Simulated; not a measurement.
# 1T-SnSe₂ monolayer stretched by 4 %: simulated valence spectra at two photon energies

1T-SnSe₂ monolayer stretched by 4 %, with a = 3.963 Å in the plane. A PBEsol calculation by the program (a plane-wave cutoff of 420 eV and 12 × 12 × 1 k-points). Each shell's density of states is weighted with its atomic cross section and its angular factor (linearly polarised light, analyser at 0°) and broadened (Gaussian of 0.3 eV, Lorentzian of 0.2 eV growing by 0.08 eV per eV of depth). Atoms further below the surface count less.

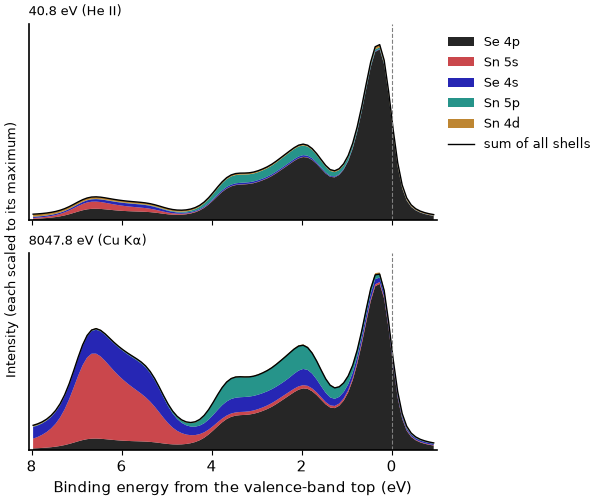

At 40.8 eV the plotted intensity is mostly Se 4p (82 %). At 8047.8 eV the plotted intensity is a mix of Se 4p (45 %), Sn 5s (25 %) and Se 4s (18 %). The share of Sn 5s grows the most on going to the higher photon energy. Between 40.8 and 8047.8 eV the cross section per electron falls by a factor of 19000 for Se 4p and of 2000 for Sn 5s. Other strong lines lie outside the plot: Se 4s at 11.6 eV (with 8047.8 eV photons) and Sn 4d at 20.9 eV. Measured levels of such inner shells lie deeper. Spin–orbit coupling, left out here, splits the Sn 4d line.

Measured spectra hold satellites and a background too, and their peaks are shifted by self-energy effects. The run has no spin–orbit coupling, which matters for Se and Sn.

The run (SCF, states at listed k-points and DOS, PBEsol, SnSe2, 3 atoms, k-mesh 12×12×1, cutoff 420 eV) took 14 s on 4 threads of Intel Xeon at 2.50GHz (Skylake/Cascade Lake), shared host.
